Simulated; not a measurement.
# Electron–phonon scattering in Os (P6_3/mmc), part 2 of 4

The plan: relax Os (P6_3/mmc), check its phonons, and, if the lattice is stable, compute its Eliashberg function and ρ(T).

DFT PBE, scalar-relativistic, plane waves, PAW.

So far. Step 3 (Relaxation): The largest force is now zero by symmetry and the largest stress component 0.0025 GPa. Step 4 (Tight relaxation): The largest force is now zero by symmetry and the largest stress component 2.6e-4 GPa, small enough for phonons. The relaxed cell has a = 2.752, c = 4.353 Å (conventional setting).

## Step 5: Lattice stability: q 2×2×2, k 6×6×4

Couplings are defined for a stable lattice alone, so phonons come first.

Input file input.yaml:

```yaml
crystal:
  lattice:
    - [2.7516208293, 0.0, 0.0]
    - [-1.3758104146, 2.3829735397, 0.0]
    - [0.0, 0.0, 4.3530935351]
  atoms:
    - { symbol: Os, position: [0.3333333333, 0.6666666667, 0.25] }
    - { symbol: Os, position: [0.6666666667, 0.3333333333, 0.75] }
kpoints:
  mp_grid: { grid: [6, 6, 4] }
hamiltonian:
  xc: pbe
scf:
  occupations: { method: methfessel_paxton, width: 0.2 }
output:
  eigenvalues: true
phonons:
  method: dfpt
  qmesh: [2, 2, 2]
  temperatures: { t_max: 1000, t_step: 50 }
  qpath:
    path:
      - [[0.0, 0.0, 0.0], [0.5, 0.0, 0.0], [0.33333333, 0.33333333, 0.0], [0.0, 0.0, 0.0], [0.0, 0.0, 0.5], [0.5, 0.0, 0.5], [0.33333333, 0.33333333, 0.5], [0.0, 0.0, 0.5]]
      - [[0.5, 0.0, 0.5], [0.5, 0.0, 0.0]]
      - [[0.33333333, 0.33333333, 0.5], [0.33333333, 0.33333333, 0.0]]
    npoints: 10
```

On the command line:

```
$ dft run input.yaml --threads 4 --pin off --max-ram 10240MiB --backend cpu --events-out ev --progress --plain --runs-dir out
```

Numbers of over 12 decimals in the logs are rounded to 6 here.

The program printed:

```text
[...]
Crystal: 2 atoms, lattice volume = 28.543 Å³
Basis set: ecut = 420 eV, 573 PW (Γ), exchange–correlation on 40×40×60 points (8 copies of the dense FFT grid, shifted against one another)
Bands: 20, of which v1, the nominal top of the filled ones, is band 16 counted from 1 (15 counted from 0)
Symmetry: 24 space group operations
k-points: 21 of 144
[...]
SCF iter   1: F=—  HF=-22769.014469 eV  |F-HF|=—  |Δ(HF+E_count)|=         —  Δρ=1.03e-2  dr2=1.34e-2  ethr=1.77e-3  ⟨swp⟩=4.9  Hψ=3728  notcnv=0  defer=1
automatic band count: the SCF goes on with 24 bands, as 20 were too few: they end inside the smearing window of the response
[...]
SCF iter   2: F=—  HF=-22769.015675 eV  |F-HF|=—  |Δ(HF+E_count)|=   1.21e-3  S|Δr|=    0.00e0  Δρ=4.77e-3  dr2=1.77e-3  ethr=4.17e-5  ⟨swp⟩=2.2  Hψ=831  notcnv=0  defer=1
[...]
SCF iter   7: F=-22769.017018 eV  HF=-22769.017018 eV  |F-HF|=1.09e-11  |Δ(HF+E_count)|=  2.91e-11  S|Δr|=    0.00e0  Δρ=1.38e-7  dr2=1.16e-12  ethr=1.00e-12  ⟨swp⟩=8.0  Hψ=2135  notcnv=0
SCF 1 converged in 7 iterations: F = -22769.017018 eV  dr2 = 1.16e-12
[...]
NSCF: frozen V_eff on 21 k-points
[...]
DFPT response loops at q = (0, 0, 0) (fractional): preconditioner auto → Kerker (q_TF=auto, 2.781 Å⁻¹) (partly filled bands, converged f_vac=0.000); β = 1.00, the filter's whole step (`scf.mixing.beta` (0.50) is not read by the response loops under this deck's `scf.mixing.preconditioner`; to damp them name `kerker` or `kerker_dos`, under which they read `scf.mixing.beta`, and type it under 1.00, their step now; both keys bind the ground state too); Broyden in place of MSR1
[...]
SCF converged after 7 iterations
Stability not checked: this state was not tested for a lower state beside it, because cold or Methfessel-Paxton smearing, or corrected tetrahedra, fill the levels in a way that the test cannot read (fill_not_monotonic; see scf.lower_state_search)
Free energy (F): -22769.017018 eV
[...]
Internal energy: -22769.016513 eV  (E = F + TS)
E sigma→0 (E₀):  -22769.016892 eV
Entropy (-TS):   -0.000504 eV (-0.252 meV/atom)
Fermi energy:    25.714664 eV
[...]
--- Band table (eV; the first three rows and the last of 21) ---
  k-point 0: bands = [... 12 lower, 22.6503, 23.2270, 23.2270, 23.8843, 23.8843, 25.3956, 27.0348, 27.0348, ... 4 higher]
  k-point 1: bands = [... 12 lower, 22.2626, 22.8127, 22.8127, 23.5090, 24.7996, 24.7996, 27.0231, 27.0231, ... 4 higher]
  k-point 2: bands = [... 12 lower, 22.2325, 22.2325, 22.2325, 22.2325, 26.2598, 26.2598, 26.2598, 26.2598, ... 4 higher]
  k-point 20: bands = [... 12 lower, 22.0244, 22.0244, 24.0572, 24.0572, 26.9757, 26.9757, 33.5530, 33.5530, ... 4 higher]
--- Phonons (Γ-DFPT): 2 representative perturbations + reference (Σ response iterations 6) ---
  ASR residual: 9.244e-5 → 0.000e0 eV/Å²; symmetrization residual: 8.106e-10 eV/Å²
  ASR residual per site (eV/Å²): 9.24e-5 9.24e-5
  Γ frequencies (cm⁻¹): 0.00 0.00 0.00 157.07 157.07 199.04
--- Phonons (arbitrary-q DFPT): 4 irreducible q on the 2×2×2 mesh ---
  q = [0.0000, 0.0000, 0.0000] (star 1, of the zone-centre solve; hermiticity 5.85e-11, symmetrization 2.93e-11): -0.00 0.00 0.00 157.07 157.07 199.04
  q = [0.0000, 0.0000, -0.5000] (star 1, 2 solved perturbations in 60 linear systems a pass and spin channel, the states on 39 of 144 k-point pairs; hermiticity 2.57e-9, symmetrization 1.28e-9): 120.79 120.79 120.79 120.79 155.42 155.42
  q = [0.0000, -0.5000, 0.0000] (star 3, 3 solved perturbations on 39 of 144 k-point pairs; hermiticity 1.45e-4, symmetrization 4.18e-5): 103.89 124.60 135.62 153.21 156.35 168.83
[...]
sum rule: each row above includes the acoustic sum rule's correction from the zone centre's row sums; it moved no ω² by more than (0.36 cm⁻¹)²
  mesh force constants: q→R imaginary residual 1.74e-17; ASR residual 9.244e-5 → 0.000e0 eV/Å²; symmetrization residual 1.776e-14 eV/Å²
  interpolated dispersion: 93 rows × 6 modes
  density of states and harmonic sums: on the 26×26×14 q-mesh, interpolated from the force constants of a 2×2×2 supercell (no non-analytic term)
  largest difference from the sums on the solved wave vectors: F 8.32e-2 eV, S 1.15e-4 and C_V 3.23e-5 eV/K
  zero-point energy: 0.051193 eV/cell   skipped modes (ω ≤ 0): 3   left out of the sums: 5.28e-5 of the cell's modes: C_V's classical limit lies that fraction below 3 k_B per atom; for a crystal, a wire or a layer, F and S can be off by more, and a phonons.interpolated_qmesh denser along its periods is the remedy for the sampling
```

Wall time 5.9 s (4 threads of Arm Neoverse V2, shared host); peak memory 0.4 GiB; 21 s of CPU time.

The column dr2 measures how far the density is from self-consistency, as an energy; F and HF (Harris–Foulkes) agree once it is small.

Numbers from this step:

* zero point energy: 0.05119 eV/cell
* share of imaginary modes in the plain interpolation between solved wavevectors: 0
* highest frequency, solved or plainly interpolated: 199.0 cm⁻¹
* Debye temperature (second moment): 264 K

Solved on the 2×2×2 mesh alone; all other wavevectors are interpolated. The phonon branches at the labelled points (cm⁻¹):

```
    point  branch 1  branch 2  branch 3  branch 4  branch 5  branch 6
        Γ         0         0         0       157       157       199
        M       104       125       136       153       156       169
        K       126       129       129       152       152       173
        Γ         0         0         0       157       157       199
        A       121       121       121       121       155       155
        L       110       110       130       130       199       199
        H        95        95       154       154       194       194
        A       121       121       121       121       155       155
jump to L       110       110       130       130       199       199
        M       104       125       136       153       156       169
jump to H        95        95       154       154       194       194
        K       126       129       129       152       152       173
```

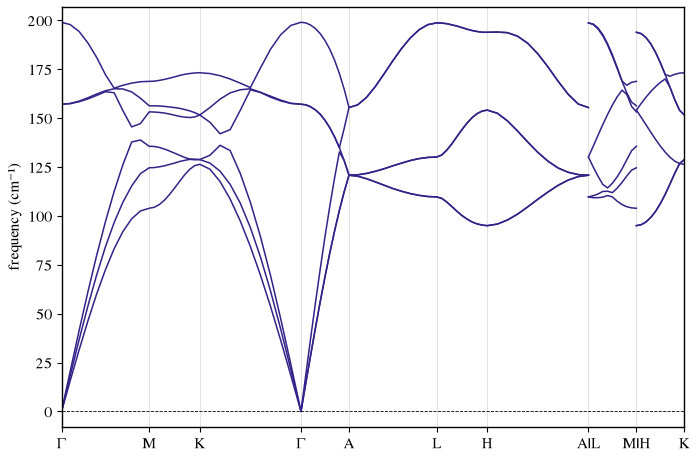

Phonon branches along the path.

Lowest modes at the softest wavevector of the mesh. Modes at q = (0.500, 0.000, 0.000):

```
mode  frequency (cm⁻¹)
   1             103.9
   2             124.6
   3             135.6
   4             153.2
   5             156.3
   6             168.8
```

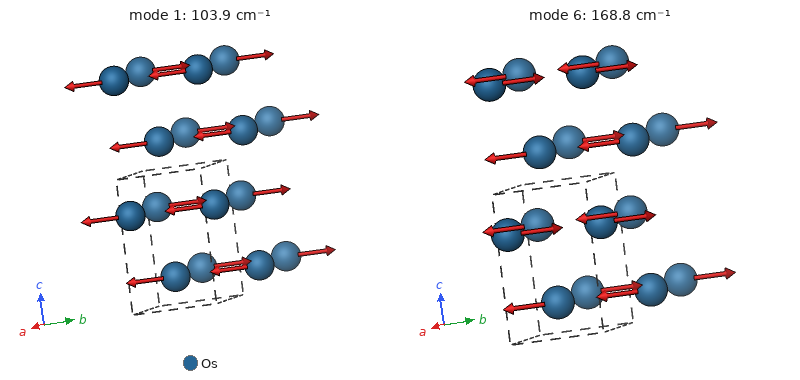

Displacement patterns of modes 1 and 6 at q = (0.500, 0.000, 0.000); arrows are exaggerated. 2×2×2 cells are drawn.

Among the solved wavevectors the lowest mode, translations apart, is 104 cm⁻¹, so these are real on this k mesh.

## Step 6: Resistivity: q 2×2×2, k 6×6×4, scattering 12×12×8

The cheapest meshes give a first estimate and the cost of a run.

Edit input.yaml of step 5 so:

```diff
@@ -26 +26,6 @@
     npoints: 10
+  electrical_resistivity:
+    mesh: [12, 12, 8]
+    temperatures: [20.0, 50.0, 80.0, 100.0, 150.0, 200.0, 273.0, 300.0, 400.0, 500.0, 600.0, 800.0]
+  superconductivity: { mesh: [12, 12, 8], eliashberg_equations: false }
+  electron_occupations: "off"
```

The program printed:

```text
[...]
Crystal: 2 atoms, lattice volume = 28.543 Å³
Basis set: ecut = 420 eV, 573 PW (Γ), exchange–correlation on 40×40×60 points (8 copies of the dense FFT grid, shifted against one another)
Bands: 20, of which v1, the nominal top of the filled ones, is band 16 counted from 1 (15 counted from 0)
Symmetry: 24 space group operations
k-points: 21 of 144
[...]
SCF iter   1: F=—  HF=-22769.014469 eV  |F-HF|=—  |Δ(HF+E_count)|=         —  Δρ=1.03e-2  dr2=1.34e-2  ethr=1.77e-3  ⟨swp⟩=4.9  Hψ=3728  notcnv=0  defer=1
[...]
SCF iter   7: F=-22769.017018 eV  HF=-22769.017018 eV  |F-HF|=1.09e-11  |Δ(HF+E_count)|=  2.91e-11  S|Δr|=    0.00e0  Δρ=1.38e-7  dr2=1.16e-12  ethr=1.00e-12  ⟨swp⟩=8.0  Hψ=2135  notcnv=0
SCF 1 converged in 7 iterations: F = -22769.017018 eV  dr2 = 1.16e-12
[...]
Bands: 24, of which v1, the nominal top of the filled ones, is band 16 counted from 1 (15 counted from 0)
SCF iter   1: F=—  HF=-22769.014469 eV  |F-HF|=—  |Δ(HF+E_count)|=         —  Δρ=1.03e-2  dr2=1.34e-2  ethr=1.77e-3  ⟨swp⟩=4.9  Hψ=2106  notcnv=0  defer=1
[...]
SCF iter   7: F=-22769.017018 eV  HF=-22769.017018 eV  |F-HF|=2.18e-11  |Δ(HF+E_count)|=  4.00e-11  S|Δr|=    0.00e0  Δρ=1.38e-7  dr2=1.18e-12  ethr=1.00e-12  ⟨swp⟩=2.3  Hψ=936  notcnv=0
SCF 2 converged in 7 iterations: F = -22769.017018 eV  dr2 = 1.18e-12
[...]
SCF converged after 7 iterations
[...]
Free energy (F): -22769.017018 eV
[...]
Internal energy: -22769.016513 eV  (E = F + TS)
E sigma→0 (E₀):  -22769.016892 eV
Entropy (-TS):   -0.000504 eV (-0.252 meV/atom)
Fermi energy:    25.714664 eV
[...]
--- Band table (eV; the first three rows and the last of 21) ---
  k-point 0: bands = [... 12 lower, 22.6503, 23.2270, 23.2270, 23.8843, 23.8843, 25.3956, 27.0348, 27.0348, ... 4 higher]
  k-point 1: bands = [... 12 lower, 22.2626, 22.8127, 22.8127, 23.5090, 24.7996, 24.7996, 27.0231, 27.0231, ... 4 higher]
  k-point 2: bands = [... 12 lower, 22.2325, 22.2325, 22.2325, 22.2325, 26.2598, 26.2598, 26.2598, 26.2598, ... 4 higher]
  k-point 20: bands = [... 12 lower, 22.0244, 22.0244, 24.0572, 24.0572, 26.9757, 26.9757, 33.5530, 33.5530, ... 4 higher]
[...]
ASR residual: 3.193e-5 → 0.000e0 eV/Å²; symmetrization residual: 8.106e-10 eV/Å²
  ASR residual per site (eV/Å²): 3.19e-5 3.19e-5
  Γ frequencies (cm⁻¹): 0.00 0.00 0.00 157.07 157.07 199.04
--- Phonons (arbitrary-q DFPT): 4 irreducible q on the 2×2×2 mesh ---
[...]
interpolated dispersion: 93 rows × 6 modes
[...]
--- Electrical resistivity: potentials and phonons of a 2×2×2 supercell ---
  scattering by harmonic phonons alone, with no dipole-dipole term; scattering by other electrons, impurities, surfaces and spin disorder is left out, and so is spin–orbit coupling
  the resistivity is that of a variational response, whose dependence on the energy is improved iteratively
  at the Fermi level of each mesh (of a tensor a third of its trace):
           mesh   spin    states/(eV spin)  plasma energy (eV)         λ      λ_tr    ħω_log (meV)
        12×12×8                     0.6024              8.0825    0.5669    0.6251          15.889
          6×6×4                     0.6367              8.6312    0.5751    0.6438          15.930
  resistivity on the deck's mesh, µΩ·cm:
     T (K)       trace/3  mesh converged            xx            yy            zz    lowest order   relaxation time
     20.00     7.0707e-3              no     8.0781e-3     8.0781e-3     5.0560e-3       1.4384e-2         9.7320e-3
     50.00     4.9199e-1              no     5.5865e-1     5.5865e-1     3.5867e-1       6.9713e-1         5.0035e-1
     80.00      1.7521e0              no      1.9994e0      1.9994e0      1.2575e0        2.0217e0          1.6671e0
    100.00      2.7044e0              no      3.0906e0      3.0906e0      1.9319e0        2.9593e0          2.5341e0
    150.00      5.0009e0              no      5.7221e0      5.7221e0      3.5584e0        5.2371e0          4.6319e0
    200.00      7.1456e0              no      8.1773e0      8.1773e0      5.0821e0        7.4103e0          6.6006e0
    273.00      1.0133e1              no      1.1596e1      1.1596e1      7.2086e0        1.0470e1          9.3493e0
    300.00      1.1213e1              no      1.2831e1      1.2831e1      7.9781e0        1.1581e1          1.0344e1
    400.00      1.5144e1              no      1.7324e1      1.7324e1      1.0784e1        1.5631e1          1.3965e1
    500.00      1.9005e1              no      2.1734e1      2.1734e1      1.3548e1        1.9616e1          1.7525e1
    600.00      2.2822e1              no      2.6090e1      2.6090e1      1.6287e1        2.3557e1          2.1045e1
    800.00      3.0364e1              no      3.4685e1      3.4685e1      2.1720e1        3.1351e1          2.8003e1
  mean free path at 20 K (of a tensor a third of its trace): 10299 nm by what each carries, 8732 by the Fermi surface alone
[...]
Hall coefficient in a weak field at 50 K (a third of the trace): 7.654e-11 m³/C (as a tensor it moves by 25.9 % between the two finest meshes); by each state's relaxation time: 7.506e-11 m³/C; by a constant relaxation time: (none: it, or that of a finer mesh, parts from a neighbouring mesh's by over half of the finer one's)
[...]
the resistivity times a path that all electrons share, by the Fermi surface of the deck's mesh alone (a third of the trace): 6.152e-16 Ω·m²
  not converged in the mesh (λ; λ_tr; the resistivity at 20 K by 20.86 %; the resistivity at 50 K by 13.67 %; the resistivity at 80 K by 15.68 %; the resistivity at 100 K by 16.23 %; the resistivity at 150 K by 16.48 %; the resistivity at 200 K by 16.19 %; the resistivity at 273 K by 15.55 %; the resistivity at 300 K by 15.29 %; the resistivity at 400 K by 14.57 %; the resistivity at 500 K by 14.10 %; the resistivity [...]
  vibrations of 8 cells: unjudged by the run; compare a larger repeat
  the changes of the potential over all sites missed a rigid shift's by 0.00 % (the site terms' by 0.05 %)
  between the force constants' wavevectors the phonons are obtained by Fourier interpolation alone: phonons.electron_occupations is off
--- Superconductivity: potentials and phonons of a 2×2×2 supercell ---
  pairing by harmonic phonons, in the closed forms alone; spin fluctuations are left out, and so is spin–orbit coupling
           mesh         λ    ħω_log (meV)  μ* declared at (meV)
        12×12×8    0.5669          15.889               17.008
          6×6×4    0.5751          15.930               16.933
  λ by the species' shares of the modes' patterns: Os 0.5669
  transition temperature on the deck's mesh (K), isotropic and anisotropic, restricted to the Fermi surface (FSR) and over the full bandwidth (FBW), and the last with the density of states resolved in a narrower window:
        μ*   McMillan   Allen–Dynes      iso. FSR      iso. FBW    aniso. FSR    aniso. FBW  narrow window
      0.08      4.405         4.523             -             -             -             -              -
      0.10      3.527         3.613             -             -             -             -              -
      0.12      2.741         2.803             -             -             -             -              -
      0.13      2.385         2.437             -             -             -             -              -
      0.14      2.055         2.098             -             -             -             -              -
      0.16      1.474         1.502             -             -             -             -              -
      0.20      0.632         0.642             -             -             -             -              -
  not judged without the Eliashberg equations: between neighbouring meshes, the two finest first, λ moves by 1.44 %
  vibrations of 8 cells: unjudged by the run; compare a larger repeat
[...]
```

Run time: 43 s. Hardware: 4 threads; peak memory 0.69 GiB.

Numbers from this step:

```
resistivity at 300 K                 : 11.21 μΩ cm, mean of the axes
coupling constant λ                  : 0.5669
density of states at the Fermi level : 0.6024 states/eV a spin and cell
log mean phonon energy ħω_log        : 15.89 meV
transport coupling constant λ_tr     : 0.6518, 0.6518, 0.5718 (xx, yy, zz)
Drude plasma energy                  : 7.556, 7.556, 9.044 eV (xx, yy, zz)
resistivity times mean free path     : 6.964, 6.964, 4.528 × 10⁻¹⁶ Ω m² (xx, yy, zz)
second-moment phonon energy ħω₂      : 17.01 meV
coupling λ by branch                 : 0.12, 0.1, 0.115, 0.0873, 0.0722, 0.0731 (branches by rank of frequency)
```

Some points of the scattering mesh along the symmetry lines, up to three branches each (those of largest λ), at most 39 rows; the frequencies are those of the scattering step, which can differ from the solved and plainly interpolated ones; single rows converge slowly. Mode couplings:

```
    q1      q2     q3  branch  ħω (meV)     λ_q  half width (meV)
0.3333       0      0       3     15.11   0.136            0.0588
0.3333       0      0       4     19.44   0.164             0.117
0.3333       0      0       5     20.47   0.139              0.11
0.3333  0.3333      0       1     15.67   0.161            0.0746
0.3333  0.3333      0       2     15.98   0.161             0.078
0.3333  0.3333      0       3     15.98   0.161             0.078
     0       0  0.125       3      5.74  0.0782           0.00488
     0       0  0.125       4     19.23   0.059            0.0413
     0       0  0.125       5     19.23   0.059            0.0413
0.0833       0    0.5       1     14.82  0.0375            0.0156
0.0833       0    0.5       5     19.73  0.0448             0.033
0.0833       0    0.5       6     19.73  0.0448             0.033
0.4167       0    0.5       1     13.67   0.135            0.0476
0.4167       0    0.5       2     13.67   0.135            0.0476
0.4167       0    0.5       3     16.06   0.097            0.0473
  0.25    0.25    0.5       1     12.31   0.178            0.0511
  0.25    0.25    0.5       2     12.31   0.178            0.0511
  0.25    0.25    0.5       3     18.11  0.0927            0.0575
   0.5       0  0.375       1     13.56   0.159            0.0553
   0.5       0  0.375       2     13.86   0.155            0.0562
   0.5       0  0.375       3     14.64   0.127            0.0515
0.3333  0.3333    0.5       1     11.78   0.163            0.0429
0.3333  0.3333    0.5       2     11.78   0.163            0.0429
0.3333  0.3333    0.5       3      19.1   0.102            0.0707
0.3333  0.3333      0       1     15.67   0.161            0.0746
0.3333  0.3333      0       2     15.98   0.161             0.078
0.3333  0.3333      0       3     15.98   0.161             0.078
```

By its own test the run is not converged in the mesh. λ = 0.567 and 11.2 μΩ cm at 300 K. The run's own test puts 15 % between its two finest meshes on the component of the resistivity at 300 K that moves most, so it is not converged.

(Continued in part 3 of 4.)

[Logs are printed without paths, hosts, clocks, repeated set-up lines and the standing remarks that a program may print on its own settings, such as how far it seeks lower states.]

[Hosts, paths, dates, database ids (printed as entryN), source tags and the programs' standing remarks are cut or masked in the printed files.]
